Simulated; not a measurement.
Geometry relaxation of Ta$_{14}$Mo (part 1 of 3)

System: Ta$_{14}$Mo (defect cell, 15 atoms in the cell).
Method: DFT PBE, scalar-relativistic, plane waves, PAW, no spin polarisation.

The structure derives from a Materials Project entry. It belongs to a series of runs on one base structure; here: Mo on a Ta site beside a Ta vacancy, charge +0, atoms relaxed. Figures and captions count atoms from 1; the log counts them from 0 in places.

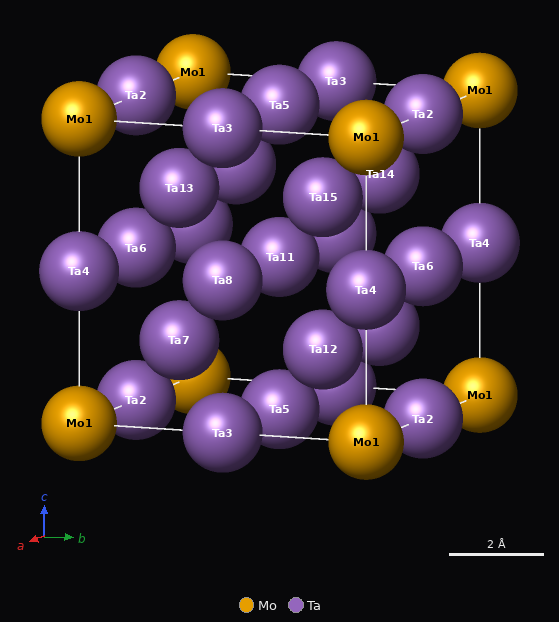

Fig. 1: The starting structure (spheres-only view of the cell of the calculation, seen slightly off an axis; atoms are numbered from 1 in the order of the input). An atom can appear more than once, as a periodic image.

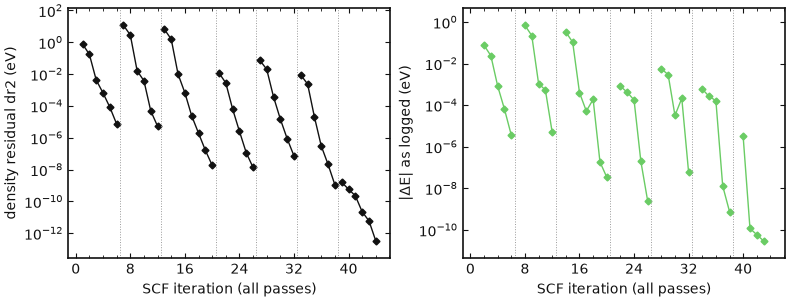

Fig. 2: Convergence of the self-consistent field: density residual dr2 and size of the energy change against the SCF iteration. The dotted lines part the SCF passes of the relaxation: geometry steps, rejected trials and re-solves on a re-selected basis. The 7 passes take 6 to 8 iterations each, 44 in all.

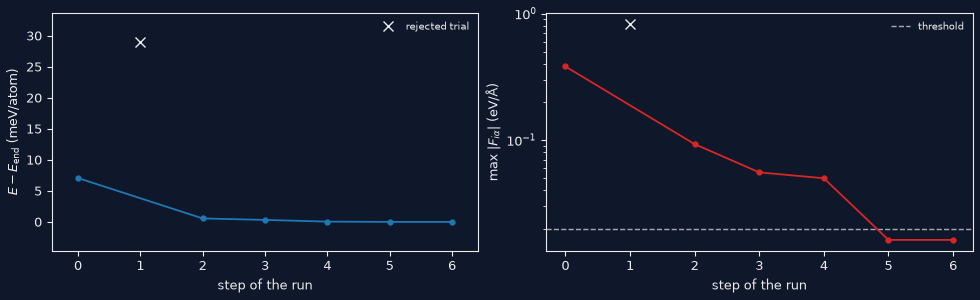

Fig. 3: Progress of the relaxation, step by step (the first geometry is step 0 here and step 1 in the log).

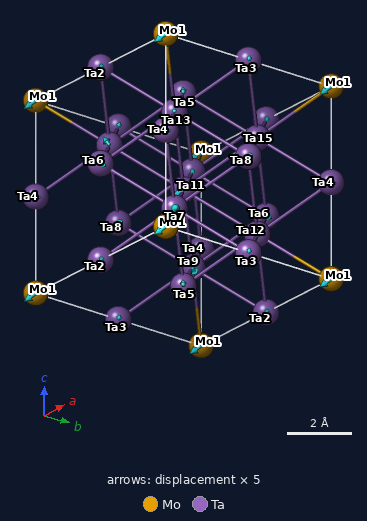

Fig. 4: The starting structure with the displacements as teal arrows, magnified 5 times (ball-and-stick view of the cell of the calculation, seen at an oblique angle). Mo1 moves most: 0.092 Å. By element the largest moves are Mo 0.092 Å, Ta 0.083 Å. The cell stays as it was. Among the contacts that change: Mo1–Ta15 2.874 → 2.784 Å, Ta11–Ta15 2.874 → 2.956 Å, Mo1–Ta12 2.874 → 2.819 Å, Ta11–Ta12 2.874 → 2.930 Å. Over 6 geometry steps the energy falls by 7.1 meV per atom. Largest force component: 0.38 eV/Å at the start, 0.016 eV/Å at the end. The line search rejected the trial step at point 1 (counted from 0) and went back. (Atoms are counted from 1 in the order of the input.)

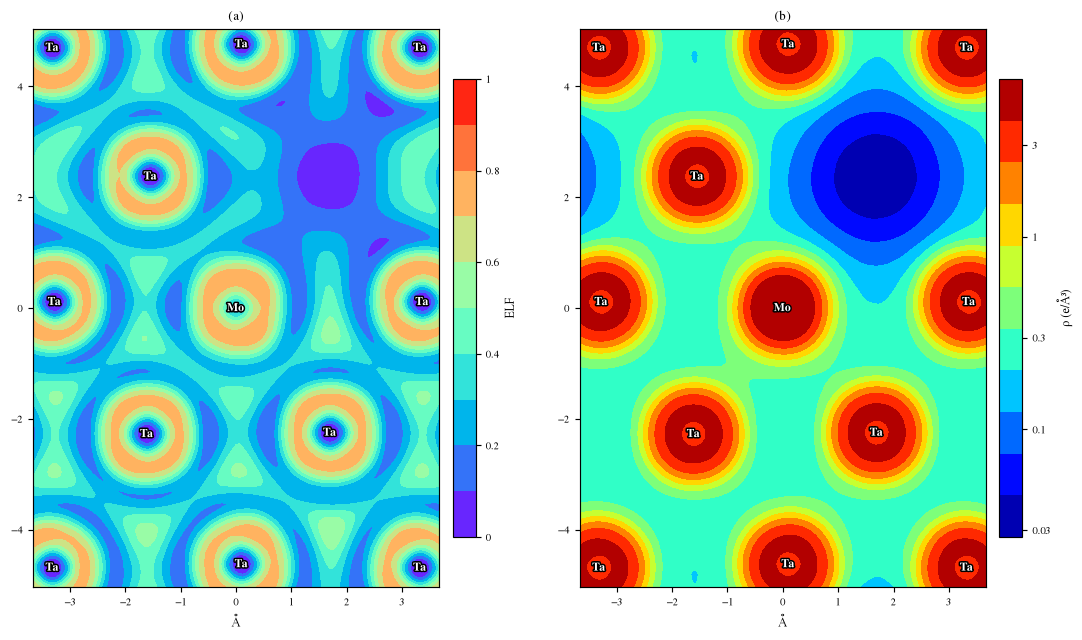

Fig. 5: (a) ELF; (b) valence pseudo-density on the (101̄) plane of the calculation cell. Ta–Mo (2.78 Å): ρ is about 0.35 e/Å³ halfway; the ELF is about 0.35 at the midpoint (no localised pair between them). Ta–Ta (2.85 Å): ρ is about 0.31 e/Å³ halfway; the ELF is about 0.30 at the midpoint (no localised pair between them). Ta–Mo (2.83 Å): ρ at the midpoint is about 0.33 e/Å³; the ELF is about 0.35 at the midpoint (no shared electron pair). Ta–Ta (2.91 Å): ρ at the midpoint is about 0.28 e/Å³; the ELF is about 0.30 at the midpoint (no shared electron pair). Away from the nuclei the density in this plane falls to 0.03 e/Å³ at its lowest. The ELF has a maximum of about 0.55 in the space between the atoms. The strong features right at Mo and Ta lie inside the PAW spheres (semicore, d or f shells) and say nothing about bonding. Core electrons are frozen (PAW), so the fields are smoothed inside the atomic spheres.

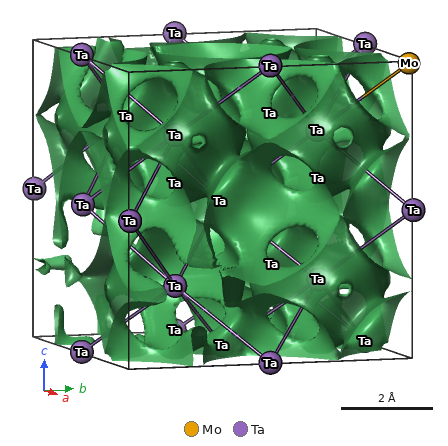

Fig. 6: Isosurface of the ELF at 0.4 (green), seen slightly off an axis. Core shells and regions of very low density are left out. Sticks mark near contacts. The outline is the calculation cell. Values along the shortest contacts: Ta–Mo (2.78 Å): the ELF is about 0.35 at the midpoint (no shared electron pair). Ta–Ta (2.83 Å): the ELF is about 0.35 at the midpoint; no localised pair between them.

These pictures come from the run below.

The input
```yaml
crystal:
  lattice:
    - [6.6381247865, 0.0, 0.0]
    - [0.0, 6.6381247865, 0.0]
    - [0.0, 0.0, 6.6381247865]
  atoms:
    - { symbol: Mo, position: [0.0, 0.0, 0.0] }
    - { symbol: Ta, position: [0.5, 0.0, 0.0] }
    - { symbol: Ta, position: [0.0, 0.5, 0.0] }
    - { symbol: Ta, position: [0.0, 0.0, 0.5] }
    - { symbol: Ta, position: [0.5, 0.5, 0.0] }
    - { symbol: Ta, position: [0.5, 0.0, 0.5] }
    - { symbol: Ta, position: [0.75, 0.25, 0.25] }
    - { symbol: Ta, position: [0.0, 0.5, 0.5] }
    - { symbol: Ta, position: [0.25, 0.75, 0.25] }
    - { symbol: Ta, position: [0.25, 0.25, 0.75] }
    - { symbol: Ta, position: [0.5, 0.5, 0.5] }
    - { symbol: Ta, position: [0.75, 0.75, 0.25] }
    - { symbol: Ta, position: [0.75, 0.25, 0.75] }
    - { symbol: Ta, position: [0.25, 0.75, 0.75] }
    - { symbol: Ta, position: [0.75, 0.75, 0.75] }
basis:
  ecutwfc: 420
  xc_grid: 2
kpoints:
  mp_grid: { grid: [4, 4, 4], shift: [0.5, 0.5, 0.5] }
hamiltonian:
  xc: pbe
scf:
  occupations: { method: gaussian, width: 0.1 }
output:
  forces: true
  stress: false
  eigenvalues: true
  write_density: true
  write_potential: true
  elf: true
  volumetric_format: npy
relax:
  adjacent_minimum: "off"
  f_tol: 0.02
  max_steps: 60
```

Run as:
```bash
dft run input.yaml --threads 4 --pin off --max-ram 10240MiB --backend cpu --events-out ev --progress --plain --runs-dir out
```

The program's output
```
Engine: dft, aarch64-unknown-linux-gnu
Pseudopotentials: kind: paw
Pseudopotential: Mo, paw, valence charge 14, recommended cutoff 420 eV (normal), Mo.paw
Pseudopotential: Ta, paw, valence charge 13, recommended cutoff 420 eV (normal), Ta.paw
Functional definition: PBE
  parameter kappa = 0.804
  parameter beta = 0.06672455060314922
  exchange = pbe_x(kappa = kappa, mu = beta*pi^2/3)
  correlation = pbe_c(beta = beta)
Crystal: 15 atoms, lattice volume = 292.507 Å³
Basis set: ecut = 420 eV, 5743 PW (Γ), exchange–correlation on 90×90×90 points (8 copies of the dense FFT grid, shifted against one another)
Bands: 118, of which v1, the nominal top of the filled ones, is band 98 counted from 1 (97 counted from 0)
Symmetry: 6 space group operations
Space group: R3m (ITA 160), of the structure as read, at distance tolerance 6.6e-5 Å
k-points: 10 of 64 (time reversal used)
Non-local potential: Mo, projectors of the file, l = 0: 3, l = 1: 2, l = 2: 2, l = 3: 1
Non-local potential: Ta, projectors of the file, l = 0: 3, l = 1: 2, l = 2: 2, l = 3: 1
PAW form: soft (Blöchl's): semilocal exchange-correlation on the pseudo side does not see the compensation charge
PAW one-centre angular grid: Mo, 590 points (default); XC on 64 Gauss nodes
PAW one-centre angular grid: Ta, 590 points (default); XC on 64 Gauss nodes
Initial density: superposition of atomic densities (neutral atoms: chi_scale 0, normalization atom), corrected by the library's trained network
Initial wavefunctions: pseudopotential atomic-orbital guess
Functional: x = pbe(κ = 0.804, μ = 0.2195149727645171), c = pbe(β = 0.06672455060314922)
SCF iter   1: F=—  HF=-144004.396598 eV  |F-HF|=—  |Δ(HF+E_count)|=         —  Δρ=8.57e-3  dr2=7.73e-1  ethr=1.77e-3  ⟨swp⟩=7.1  Hψ=4820  notcnv=0  defer=6
preconditioner: auto → Kerker (q_TF=auto, 2.552 Å⁻¹)  [metal: Δε(μ)=0.026 eV  Ē_g=3.809 eV  σ=0.100 eV  W_gap=0.14  n_scr=80 (ndim 8)  ℏωp=18.9 eV  f_vac=0.001  D(μ)=25.48/eV (n_scr^D=304)]
SCF iter   2: F=—  HF=-144004.320910 eV  |F-HF|=—  |Δ(HF+E_count)|=   7.57e-2  Δρ=4.18e-3  dr2=1.71e-1  ethr=3.94e-4  ⟨swp⟩=1.1  Hψ=1362  notcnv=0  defer=6
SCF iter   3: F=—  HF=-144004.296989 eV  |F-HF|=—  |Δ(HF+E_count)|=   2.39e-2  Δρ=7.53e-4  dr2=4.21e-3  ethr=8.72e-5  ⟨swp⟩=2.0  Hψ=1380  notcnv=0  defer=6
SCF iter   4: F=—  HF=-144004.296161 eV  |F-HF|=—  |Δ(HF+E_count)|=   8.28e-4  Δρ=2.30e-4  dr2=6.46e-4  ethr=2.15e-6  ⟨swp⟩=2.0  Hψ=1518  notcnv=0  defer=6
SCF iter   5: F=—  HF=-144004.296098 eV  |F-HF|=—  |Δ(HF+E_count)|=   6.33e-5  Δρ=1.04e-4  dr2=8.20e-5  ethr=3.29e-7  ⟨swp⟩=2.0  Hψ=1349  notcnv=0  defer=7
SCF iter   6: F=-144004.296102 eV  HF=-144004.296101 eV  |F-HF|=9.32e-7  |Δ(HF+E_count)|=   3.56e-6  Δρ=3.55e-5  dr2=7.15e-6  ethr=5.10e-9  ⟨swp⟩=18.7  Hψ=10393  notcnv=0
SCF 1 converged in 6 iterations: F = -144004.296102 eV  dr2 = 7.15e-6
  greatest PAW one-centre occupation: 1.000 electrons in one spin orbital (limit 2), on the Ta atom at site 9 (counted from 0), in its partial waves of l = 0
relax step   1: F+E_penalty+E_count = -144004.29610227 eV  Δ(F+E_penalty+E_count) = +0.000e0 eV  max|allowed force component| = 3.817e-1 eV/Å  Δτ_max = 0.0000 Å  (6 SCF iters, dr2 threshold 1.00e-5 eV, accepted)
Initial density: handed on by an earlier stage of this run
Initial wavefunctions: those handed on with the density
SCF iter   1: F=—  HF=-144004.876645 eV  |F-HF|=—  |Δ(HF+E_count)|=         —  Δρ=2.62e-2  dr2=1.15e1  ethr=3.10e-3  ⟨swp⟩=5.1  Hψ=2584  notcnv=0  defer=84
preconditioner: auto → Kerker (q_TF=auto, 2.552 Å⁻¹)  [metal: Δε(μ)=0.005 eV  Ē_g=3.831 eV  σ=0.100 eV  W_gap=0.03  n_scr=80 (ndim 8)  ℏωp=18.9 eV  f_vac=0.001  D(μ)=27.29/eV (n_scr^D=340)]
SCF iter   2: F=—  HF=-144004.190318 eV  |F-HF|=—  |Δ(HF+E_count)|=   6.86e-1  Δρ=1.29e-2  dr2=2.87e0  ethr=3.10e-3  ⟨swp⟩=1.2  Hψ=1370  notcnv=0  defer=97
SCF iter   3: F=—  HF=-144003.968144 eV  |F-HF|=—  |Δ(HF+E_count)|=   2.22e-1  Δρ=2.18e-3  dr2=1.60e-2  ethr=1.47e-3  ⟨swp⟩=3.0  Hψ=1409  notcnv=0  defer=108
SCF iter   4: F=—  HF=-144003.967055 eV  |F-HF|=—  |Δ(HF+E_count)|=   1.09e-3  Δρ=5.90e-4  dr2=3.77e-3  ethr=8.18e-6  ⟨swp⟩=2.0  Hψ=1930  notcnv=0  defer=108
SCF iter   5: F=—  HF=-144003.966527 eV  |F-HF|=—  |Δ(HF+E_count)|=   5.28e-4  Δρ=1.18e-4  dr2=4.81e-5  ethr=1.92e-6  ⟨swp⟩=1.7  Hψ=1231  notcnv=0  defer=108
SCF iter   6: F=-144003.966531 eV  HF=-144003.966532 eV  |F-HF|=5.80e-7  |Δ(HF+E_count)|=   4.83e-6  Δρ=3.41e-5  dr2=5.22e-6  ethr=4.65e-9  ⟨swp⟩=22.9  Hψ=12138  notcnv=0
SCF 2 converged in 6 iterations: F = -144003.966531 eV  dr2 = 5.22e-6
  Residual-converged pass: ⟨swp⟩=1.0  Hψ=1220  notcnv=0  max |occ|·‖R‖ = 6.8e-9 eV (tolerance 1.0e-8 eV)  dr2=5.22e-6  dr2_onsite=7.19e-8  max |Δocc| = 1.3e-10
relax step   2: F+E_penalty+E_count = -144003.96653134 eV  Δ(F+E_penalty+E_count) = +3.296e-1 eV  max|allowed force component| = 8.314e-1 eV/Å  Δτ_max = 0.1715 Å  (6 SCF iters, dr2 threshold 9.11e-6 eV, rejected (line search))
SCF iter   1: F=—  HF=-144004.828589 eV  |F-HF|=—  |Δ(HF+E_count)|=         —  Δρ=1.94e-2  dr2=6.49e0  ethr=3.10e-3  ⟨swp⟩=4.8  Hψ=2221  notcnv=0  defer=115
preconditioner: auto → Kerker (q_TF=auto, 2.552 Å⁻¹)  [metal: Δε(μ)=0.008 eV  Ē_g=3.822 eV  σ=0.100 eV  W_gap=0.04  n_scr=80 (ndim 8)  ℏωp=18.9 eV  f_vac=0.002  D(μ)=24.42/eV (n_scr^D=256)]
SCF iter   2: F=—  HF=-144004.500783 eV  |F-HF|=—  |Δ(HF+E_count)|=   3.28e-1  Δρ=9.34e-3  dr2=1.55e0  ethr=3.10e-3  ⟨swp⟩=1.5  Hψ=1370  notcnv=0  defer=113
SCF iter   3: F=—  HF=-144004.394380 eV  |F-HF|=—  |Δ(HF+E_count)|=   1.06e-1  Δρ=1.40e-3  dr2=9.94e-3  ethr=7.89e-4  ⟨swp⟩=2.7  Hψ=1333  notcnv=0  defer=113
SCF iter   4: F=—  HF=-144004.393982 eV  |F-HF|=—  |Δ(HF+E_count)|=   3.98e-4  Δρ=3.60e-4  dr2=6.69e-4  ethr=5.07e-6  ⟨swp⟩=2.0  Hψ=1495  notcnv=0  defer=113
SCF iter   5: F=—  HF=-144004.393930 eV  |F-HF|=—  |Δ(HF+E_count)|=   5.14e-5  Δρ=8.59e-5  dr2=2.37e-5  ethr=3.41e-7  ⟨swp⟩=2.0  Hψ=1347  notcnv=0  defer=113
SCF iter   6: F=—  HF=-144004.393743 eV  |F-HF|=—  |Δ(HF+E_count)|=   1.88e-4  Δρ=1.93e-5  dr2=1.95e-6  ethr=1.21e-8  ⟨swp⟩=2.0  Hψ=1537  notcnv=0  defer=113
SCF iter   7: F=—  HF=-144004.393743 eV  |F-HF|=—  |Δ(HF+E_count)|=   1.85e-7  Δρ=5.56e-6  dr2=1.64e-7  ethr=9.96e-10  ⟨swp⟩=2.1  Hψ=1412  notcnv=0  defer=113
SCF iter   8: F=-144004.393743 eV  HF=-144004.393743 eV  |F-HF|=3.20e-9  |Δ(HF+E_count)|=   3.38e-8  Δρ=1.60e-6  dr2=1.86e-8  ethr=5.10e-11  ⟨swp⟩=19.4  Hψ=8742  notcnv=0
SCF 3 converged in 8 iterations: F = -144004.393743 eV  dr2 = 1.86e-8
  greatest PAW one-centre occupation: 1.000 electrons in one spin orbital (limit 2), on the Ta atom at site 8 (counted from 0), in its partial waves of l = 0
relax step   3: F+E_penalty+E_count = -144004.39374306 eV  Δ(F+E_penalty+E_count) = -9.764e-2 eV  max|allowed force component| = 9.292e-2 eV/Å  Δτ_max = 0.0846 Å  (8 SCF iters, accepted)
```

Time and hardware: the PBE relaxation behind this (15 atoms in its input) took 86 s of wall time on 4 threads of Arm Neoverse V2, with a peak memory of 1 GiB. The host was shared with other jobs. The program was a development build.
